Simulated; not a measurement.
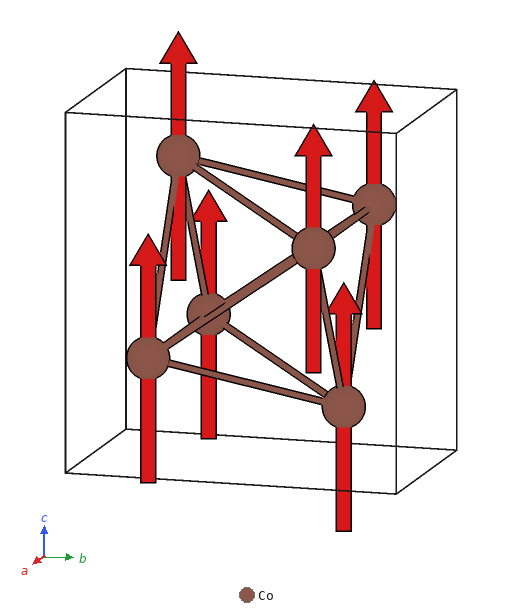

The figure gives a ball-and-stick picture of the atoms, viewed slightly off an axis. The wireframe shows the simulation cell. Arrows are the site magnetic moments above 0.25 μB; longer means larger, and red and blue are up and down (without spin-orbit coupling the axis itself is arbitrary).

This is the state reached for Co. Theory: DFT PBE, scalar-relativistic, plane waves, PAW. Numerical settings: 420 eV cutoff, k-points on a 14×8×8 grid, Gaussian smearing of 0.15 eV, collinear spins.

Q: How are the moments ordered?

A: Ferromagnetic (within this cell). Site moments: 4 Co +1.7 μB. The net spin moment of the whole cell is 6.4 μB, including what lies between the atoms and on sites without an arrow.

Provenance: a structure as deposited in the Crystallography Open Database. Earlier steps of the study, as a rule a relaxation of our own, may have changed the cell and positions, so they can lie some per cent off the listed ones. The program was used for an electronic-structure calculation on it.

Run time: the PBE single point behind this (4 atoms in its input) took 19 s (wall time) on 2 threads of Intel Xeon 6975P-C (Granite Rapids), with a peak memory of 0.89 GiB. The host was shared, so the time is rough. The program was a development build.
